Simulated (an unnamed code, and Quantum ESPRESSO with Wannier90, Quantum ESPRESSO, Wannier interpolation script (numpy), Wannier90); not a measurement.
# MnPt3 in the unnamed code and in Quantum ESPRESSO with Wannier90

The same cell of MnPt3 goes through two programs. Which numbers are robust?

Program: unnamed code, and Quantum ESPRESSO with Wannier90. Level of theory: PBE, plane waves, spinors with spin–orbit coupling; Wannier interpolation. Results are calculated unless marked as measured.

**1. Set-up**

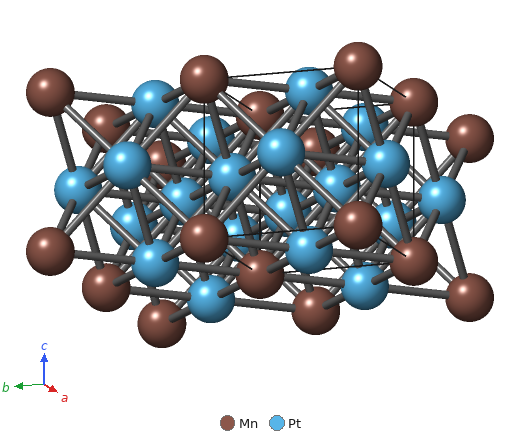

The starting structure, seen from a free direction (manganese brown, platinum blue). 2×2×1 cells are drawn. Some periodic images of atoms are drawn too.

The cell is taken from the Crystallography Open Database. 

**2. Self-consistent run, the unnamed code**

Without spin–orbit coupling the anomalous Hall conductivity of a collinear magnet vanishes, so the run uses two-component states. It also sets the energy scale for the windows of the Wannier step. With the coupling on, the direction of the moments lowers the symmetry and decides which components may be finite. A path through the zone is solved too, as a test for the model.

Starting order: parallel moments, majority spin along (0.00, 0.00, 1.00).

Input file input.yaml:

```yaml
crystal:
  lattice:
    - [3.9, 0.0, 0.0]
    - [0.0, 3.9, 0.0]
    - [0.0, 0.0, 3.9]
  atoms:
    - { symbol: Mn, position: [0.0, 0.0, 0.0], spin: 3.5, spin_axis: [0.0, 0.0, 1.0] }
    - { symbol: Pt, position: [0.0, 0.5, 0.5] }
    - { symbol: Pt, position: [0.5, 0.0, 0.5] }
    - { symbol: Pt, position: [0.5, 0.5, 0.0] }
kpoints:
  mp_grid: { grid: [6, 6, 6] }
  band_path:
    path:
      - [0.0, 0.0, 0.0]
      - [0.0, 0.5, 0.0]
      - [0.5, 0.5, 0.0]
      - [0.0, 0.0, 0.0]
      - [0.5, 0.5, 0.5]
      - [0.0, 0.5, 0.0]
    npoints: 15
scf:
  occupations: { method: fermi_dirac, width: 0.05 }
  n_extra_bands: 37
  max_iter: 120
hamiltonian:
  xc: pbe
  pseudopotentials: { kind: nc_fr }
magnetization:
  noncollinear: true
  spin_orbit: true
basis:
  ecutwfc: 1040.0
output:
  write_bands: true
  eigenvalues: true
checkpoint:
  write: ck
```

The run is started by

```
$ dft run input.yaml --threads 8 --pin off --max-ram 16384MiB --backend cpu --events-out ev --progress --plain --runs-dir out
```

Numbers of over 12 decimals in the logs are rounded to 6 here.

Log:

```text
Warning: basis.ecutwfc = 1040 eV is below the records' recommended 1306.14654 eV, and the density's cutoff is lower with it unless basis.ecutrho_ratio is high enough to keep the records' density cutoff: compare with a run at a higher cutoff
scf.n_extra_bands = 37 over 69 filled bands (N_el = 69.0): the run solves 106 bands
Engine: dft, aarch64-unknown-linux-gnu
Pseudopotentials: kind: nc_fr
[...]
k-point 0: bands = [... 65 lower, 22.4232, 22.5448, 22.5449, 22.6652, 23.0072, 23.0470, 23.0959, 23.1552, ... 33 higher]
  k-point 1: bands = [... 65 lower, 21.7087, 21.8676, 21.8931, 22.0488, 22.3606, 22.4259, 23.4204, 23.5177, ... 33 higher]
  k-point 2: bands = [... 65 lower, 20.5884, 21.1480, 21.2237, 21.4604, 22.2641, 22.3589, 22.8925, 22.9713, ... 33 higher]
  k-point 39: bands = [... 65 lower, 21.2022, 21.2681, 21.5217, 21.5516, 21.5961, 21.6669, 21.9934, 22.0720, ... 33 higher]
[key lines of the parts left out:]
SCF converged after 14 iterations
Magnetization: |M| = 4.1287 μB,  M = (-0.0000, +0.0000, +4.1287) μB
Free energy (F): -13643.751305 eV
Fermi energy:    21.711274 eV
```

Elapsed: 3.1 min, on 8 threads of Arm Neoverse N1, shared host; peak memory 3.3 GiB; 25 min of CPU time.

Numbers from this step:

```
Fermi energy  : 21.71 eV
magnetization : 4.129 μB
```

The run ends ferromagnetic, in the typed pattern.

The cutoff lies under the one recommended for these potentials, to save time; total energies need not be converged at it.

**3. Overlaps and projections**

Hall sums need up to millions of k-points, far too many to solve directly. Wannier functions carry the Hamiltonian from a coarse mesh to any point. States in the frozen window are kept exactly on the mesh, and the wide outer window gives the s and p orbitals states to project on.

Trial orbitals: Mn 4s, Mn 4p, Mn 3d, Pt 6s, Pt 6p and Pt 5d (72 spinor functions). The windows are counted from the Fermi energy of the run before: outer to 41.2 eV above it, frozen to 3.0 eV.

input.yaml, the sections that differ from step 2:

```yaml
kpoints:
  mp_grid: { grid: [6, 6, 6] }
checkpoint:
  read: ck
  post_process_only: true
output:
  wannier:
    kmesh: [4, 4, 4]
    projections:
      - { species: Mn, l: s, shell: 4 }
      - { species: Mn, l: p, shell: 4 }
      - { species: Mn, l: d, shell: 3 }
      - { species: Pt, l: s, shell: 6 }
      - { species: Pt, l: p, shell: 6 }
      - { species: Pt, l: d, shell: 5 }
    seedname: w
    disentanglement:
      window: [11.71, 62.93]
      frozen_window: [11.71, 24.71]
      conv_tol: 1.0e-07
      mix: 1.0
    minimise: true
    conv_tol: 1.0e-05
    max_iter: 1500
    write_tb: true
    ahc: { kmesh: [12, 12, 12], sigma_tolerance_s_per_cm: 50.0 }
# crystal, scf, hamiltonian, magnetization, basis: as in step 2
```

Log:

```text
[...]
Mn: the file doesn't list 4p, so it is added from the neutral free atom
Pt: the file doesn't list 6p, so it is added from the neutral free atom
[...]
Crystal: 4 atoms, lattice volume = 59.319 Å³
Basis set: ecut = 1040 eV, 4553 PW (Γ)
Bands: 106, of which v1, the nominal top of the filled ones, is band 69 counted from 1 (68 counted from 0)
Symmetry: 8 space group operations + 8 with time reversal
[...]
WARN: <dir> 12718 periodic images of 11422 elements of H(R) lie 4.88e-4 to 1.95e-3 Å beyond their element's nearest image, near the 9.77e-4 Å window within which an element is shared among its images; whether they share it moves the interpolated H(k) by 6.7e-2 eV (Frobenius norm, root mean square over the Brillouin zone); at the model's own mesh points H(k) does not change
[key lines of the parts left out:]
Magnetization: |M| = 4.1287 μB,  M = (+0.0000, -0.0000, +4.1287) μB
Free energy (F): -13643.751305 eV
Fermi energy:    21.711274 eV
```

It took 11 min on 8 threads; peak memory 5.3 GiB.

This step gave:

```
gauge-invariant spread                         : 55.36 Å²
total spread                                   : 69.25 Å²
line searches of the spread                    : 45
subspace iterations                            : 97
mean miss of frozen states between mesh points : 0.003282 eV
```

The run warns that some states missed the solver's threshold; the test on the path below shows whether that reached the model.

**4. Interpolation on dense meshes**

The Berry curvature peaks sharply where spin–orbit coupling splits states near the Fermi energy, so the sum is repeated on finer meshes, and a temperature smooths the occupation step.

A script picks the subspace from the projections, lowers the spread by a short descent, and takes spin and orbital operators from the orthonormalised projections. Pairs of states closer than 0.02 eV are damped in the spin and orbital sums (the key broadening serves the optics alone). Meshes are rounded to multiples of the Wannier mesh, and the results are averaged over the point group, which imposes its zeros and equalities. The tops of the windows are set anew from the energies on the Wannier mesh. Vectors are given as (σ_yz, σ_zx, σ_xy). The axis is that of the majority spin, which the programs print as a positive magnetization (up less down electrons); the magnetic moment of electrons points against their spin, so papers that count along it give the other sign.

Input file berry.in:

```
seed = w
model = projections
fermi_energy = 21.71127
temperature = 300
threads = 8
electrons = 37
moments = 0.000 0.000 3.505  -0.000 0.000 0.118  -0.000 -0.000 0.118  -0.000 -0.000 0.116
meshes = 20 20 20  44 44 44  64 64 64
reduce_mesh = true
outer_window = 11.71 62.27
frozen_window = 11.71 24.71
subspace_iterations = 15
spread_steps = 150
start = atomic
broadening = 0.05
plane = -0.5 -0.0 -0.5  1 0 0  0 0 1
plane_points = 61
node_window = 0.2
node_mesh = 10
tight_binding_limit = true
bands_file = bands.tsv
path = 0 0 0  0 0.5 0  0.5 0.5 0  0 0 0  0.5 0.5 0.5  0 0.5 0
check_window = 1.5
```

The run is started by

```
$ python berry.py berry.in
```

Log:

```text
Wannier interpolation of Berry-phase quantities

 bands 176, functions 72, k-points 64 (4 4 4), neighbours 6
 states in the outer window: 128 to 143; frozen: 44 to 48
 subspace: Omega_I = 56.0838 A^2 after 15 iterations; least singular value of the projections 6.05e-02; spread descent 150 steps; share on the trial orbitals 0.9884
 total spread 70.5983 A^2
   n      centre (A)                     spread (A^2)
   1    0.6058    0.0367   -0.0258     0.9753
   2    0.3960    0.5473   -0.0759     1.1461
   3    0.0072    0.0261    0.6204     1.0059
   4    0.0514    0.0521    0.6587     1.0861
   5   -0.6082    0.0314   -0.0158     0.9995
   6   -0.6837    0.1330    0.0137     1.1369
[...]
sums are averaged over 16 operations of the point group (8 with time reversal)
 Fermi level of the model for 37 electrons at 300 K: 21.6778 eV (-33 meV from the typed one)

 bands on the path within 1.5 eV of the Fermi level: miss against the run's own, r.m.s. 5.2 meV, largest 29 meV (1769 levels)
 model ready after 157 s

 anomalous Hall conductivity at the Fermi level (S/cm)
   mesh            T = 0: yz          zx          xy    |  T: yz          zx          xy       seconds   points summed
   20   20   20          0.0         0.0     -1167.8  |         0.0         0.0     -1364.6      31.1      8000
   44   44   44          0.0         0.0     -1401.3  |         0.0         0.0     -1389.5      31.3      8064
   64   64   64          0.0         0.0     -1244.7  |         0.0         0.0     -1374.1      98.4     25920
 mesh 20 20 20: spin Hall z:xy x:yz y:zx     804.9    -179.7     326.0; orbital    1748.1    1138.4    1574.9; Nernst   0.000   0.000  -2.538
 mesh 44 44 44: spin Hall z:xy x:yz y:zx     813.5    -232.8     320.0; orbital    1815.3    1218.5    1567.1; Nernst   0.000   0.000  -1.358
 mesh 64 64 64: spin Hall z:xy x:yz y:zx     811.3    -226.7     334.2; orbital    1815.2    1176.9    1564.7; Nernst   0.000   0.000  -2.466
 without the off-diagonal position elements, mesh 44 44 44, at T:         0.0         0.0     -1387.0
 largest part removed by the averaging on the shifted mesh 20 20 20 (noise of model and mesh): ahc 41, shc 53, ohc 118

 at the Fermi level, T = 300 K: states below 37.000, density of states 3.345 /eV a cell
 anomalous Nernst conductivity yz zx xy (A/(m K)):     0.000     0.000    -2.466
 plasma energies xx yy zz (eV):    5.102    5.102    5.179
 spin moment of the model (muB):    0.000    0.000    4.190
 orbital moment about the atoms (muB):   0.0000   0.0000   0.0332
 spin Hall conductivity ((hbar/e) S/cm); rows current, columns field
   x         0.0        0.0        0.0
             0.0        0.0     -226.7
             0.0     -334.2        0.0
   y         0.0        0.0      226.7
             0.0        0.0        0.0
           334.2        0.0        0.0
   z         0.0      811.3        0.0
          -811.3        0.0        0.0
             0.0        0.0        0.0
 orbital (atom-centred) Hall conductivity ((hbar/e) S/cm); rows current, columns field
   x         0.0        0.0        0.0
             0.0        0.0     1176.9
             0.0    -1564.7        0.0
   y         0.0        0.0    -1176.9
             0.0        0.0        0.0
          1564.7        0.0        0.0
   z         0.0     1815.2        0.0
         -1815.2        0.0        0.0
             0.0        0.0        0.0
[...]
curvature map on 61 x 61 points: largest |Omega| x y z (A^2)     5519.7      127.7     2585.5

 touching points of neighbouring bands within 0.2 eV: 32 found (53 s; the search isn't exhaustive)
    k (fractional)              lower band  E-EF (eV)  Chern number
  -0.0065  -0.0168   0.0003       30       0.194 line or unresolved
   0.0251   0.0255   0.2181       35      -0.099       +1
   0.4980  -0.4762   0.4995       38       0.017 line or unresolved
   0.3104   0.1739   0.0002       37       0.012 line or unresolved
   0.4142   0.4992   0.4997       37       0.023 line or unresolved
   0.4997   0.4142   0.4994       37       0.022 line or unresolved
  -0.3588  -0.3598   0.4847       37       0.037       -1
  -0.0007   0.0167  -0.1817       34      -0.013 line or unresolved
   0.0015  -0.1141  -0.0577       32      -0.077       +1
  -0.1157   0.0004  -0.0576       32      -0.084       +1
   0.1870   0.0165   0.0000       36       0.143 line or unresolved
   0.0182   0.2219   0.0000       36      -0.079 line or unresolved
   0.4983  -0.4991  -0.3965       37       0.086       -1
  -0.3602   0.3599   0.4850       37       0.037       -1
   0.3585   0.3571   0.4842       37       0.035       -1
   0.3594  -0.3600   0.4851       37       0.037       -1
   0.1984  -0.0028   0.0432       35      -0.023       +1
  -0.0021   0.1982   0.0433       35      -0.023       +1
  -0.3591  -0.3566  -0.4843       37       0.036       +1
   0.3589   0.3602  -0.4846       37       0.037       +1
   0.3556  -0.3561  -0.4833       37       0.034       +1
  -0.3610   0.3617  -0.4860       37       0.038       +1
  -0.4999  -0.3842   0.3635       37       0.080       -1
  -0.3881   0.4999   0.3687       37       0.083 line or unresolved
   0.4997   0.4991  -0.4159       38       0.109       +1
  -0.1982   0.0011   0.0432       35      -0.022       +1
  -0.0007  -0.1989   0.0446       35      -0.025       +1
  -0.0997   0.4992   0.2026       38      -0.153 line or unresolved
  -0.0994   0.4983  -0.2028       38      -0.154 line or unresolved
  -0.4999  -0.1010   0.2040       38      -0.156       +1
  -0.4991  -0.0993  -0.2024       38      -0.153 line or unresolved
  -0.4997   0.0997   0.2024       38      -0.152 line or unresolved

 done after 429 s
```

Wall time 7.2 min (8 threads); peak memory 0.96 GiB.

Counting electrons on the dense mesh moves the Fermi energy by -33 meV from the typed one; the mesh and smearing of the self-consistent run and the miss of the model all enter. All sums of the script use the moved value.

The model follows the run's bands within 1.5 eV of the Fermi energy to 5.2 meV r.m.s. and 29 meV at worst, inside the 50 and 400 meV that were set as limits.

On the meshes from coarse to fine the Hall conductivity along the spin axis at 300 K reads -1365, -1390 and -1374 S/cm. The last step changes it by about 1 %, so at the Fermi energy the sum has settled for this model.

On the meshes from coarse to fine the spin Hall component z:xy at 300 K reads 805, 814 and 811 (hbar/e) S/cm. The last step changes it by under 1 %, so at the Fermi energy the sum has settled for this model.

T = 300 K, mesh [64, 64, 64]. Anomalous Hall conductivity, xy against shift of the Fermi energy, zero at the neutral filling:

```
shift of the Fermi energy (eV)  anomalous Hall conductivity, xy (S/cm)
                          -1.4                                     696
                          -1.2                                     233
                          -1.0                                    -782
                          -0.8                                   -1045
                          -0.6                                   -1252
                          -0.4                                   -2217
                          -0.2                                   -2106
                           0.0                                   -1374
                           0.2                                    -735
                           0.4                                    -630
                           0.6                                    -270
                           0.8                                    -343
                           1.0                                    -310
                           1.2                                    -233
                           1.4                                    86.3
```

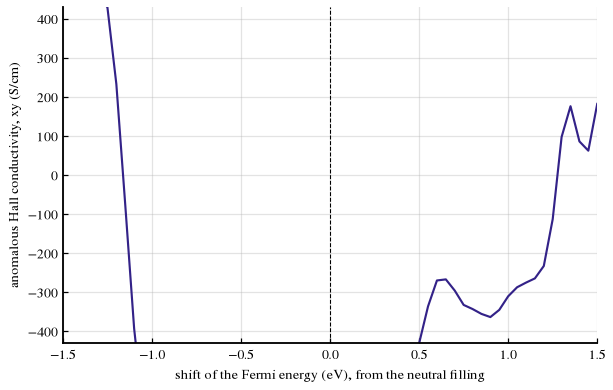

Anomalous Hall conductivity, xy against shift of the Fermi energy.

T = 300 K, mesh [64, 64, 64]. The spin Hall conductivity, z:xy by shift of the Fermi energy, zero at the neutral filling:

```
shift of the Fermi energy (eV)  spin Hall conductivity, z:xy ((hbar/e) S/cm)
                          -1.4                                          -149
                          -1.2                                          -210
                          -1.0                                          14.8
                          -0.8                                           476
                          -0.6                                           743
                          -0.4                                          1191
                          -0.2                                          1189
                           0.0                                           811
                           0.2                                           604
                           0.4                                           672
                           0.6                                           485
                           0.8                                           339
                           1.0                                           246
                           1.2                                           205
                           1.4                                          75.7
```

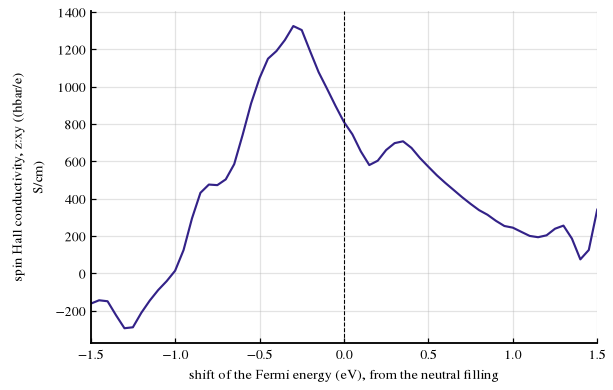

Spin Hall conductivity, z:xy, plotted against shift of the Fermi energy.

**5. Self-consistent run, Quantum ESPRESSO**

The second program starts from the same cell and the same pattern of moments (typed as fractions of the valence charge, somewhat larger).

Starting order: parallel moments, majority spin along (0.00, 0.00, 1.00).

Input file scf.in:

```
&control
  calculation = 'scf', prefix = 'w', outdir = './tmp', pseudo_dir = './pseudo'
/
&system
  ibrav = 0, nat = 4, ntyp = 2
  ecutwfc = 82
  occupations = 'smearing', smearing = 'fd', degauss = 0.003675
  nbnd = 107
  noncolin = .true., lspinorb = .true.
  starting_magnetization(1) = 0.350, angle1(1) = 0.0000, angle2(1) = 0.0000
/
&electrons
  conv_thr = 1e-09, mixing_beta = 0.4, mixing_mode = 'plain', electron_maxstep = 100
/
CELL_PARAMETERS angstrom
 3.90000000 0.00000000 0.00000000
 0.00000000 3.90000000 0.00000000
 0.00000000 0.00000000 3.90000000
ATOMIC_SPECIES
 Mn 1.0 Mn.upf
 Pt 1.0 Pt.upf
ATOMIC_POSITIONS crystal
 Mn 0.00000000 0.00000000 0.00000000
 Pt 0.00000000 0.50000000 0.50000000
 Pt 0.50000000 0.00000000 0.50000000
 Pt 0.50000000 0.50000000 0.00000000
K_POINTS automatic
 6 6 6 0 0 0
```

The run is started by

```
$ OMP_NUM_THREADS=1 mpirun -n 8 pw.x -nk 8 -in scf.in > scf.out
```

Log:

```text
[excerpt: banner, timings and solver notes left out]
Program PWSCF v.7.5 starts
     bravais-lattice index     =            0
     lattice parameter (alat)  =       7.3699  a.u.
     unit-cell volume          =     400.3045 (a.u.)^3
     number of atoms/cell      =            4
     number of atomic types    =            2
     number of electrons       =        69.00
     number of Kohn-Sham states=          107
[...]
Called by *egterg:
     Called by h_psi:
     General routines
     Parallel routines
=------------------------------------------------------------------------------=
   JOB DONE.
=------------------------------------------------------------------------------=
=------------------------------------------------------------------------------=
   JOB DONE.
=------------------------------------------------------------------------------=
[key lines of the parts left out:]
total magnetization       =    -0.00    -0.00     4.13 Bohr mag/cell
!    total energy              =   -1002.79961498 Ry
the Fermi energy is    21.7121 ev
convergence has been achieved in  14 iterations
```

Hardware: 8 MPI ranks.

This step gave:

```yaml
fermi_energy: 21.71 eV
magnetization: 0, 0, 4.13 μB
absolute_magnetization: 4.38 μB
```

The run ends ferromagnetic, in the typed pattern.

[end of part 1 of 2]

[Logs and program files are shortened in this print: banners, set-up blocks, solver, clock and traceback lines can be left out without a mark of their own.]

[Logs are printed without paths, hosts, clocks, repeated set-up lines and the standing remarks that a program may print on its own settings, such as how far it seeks lower states.]

[Hosts, paths, dates, database ids (printed as entryN), source tags and the programs' standing remarks are cut or masked in the printed files.]

[Where a cell is said to come from a database of computed structures, the database is the Materials Project.]

[Lattice constants of own cells that a recipe calls measured were typed without a cited source.]
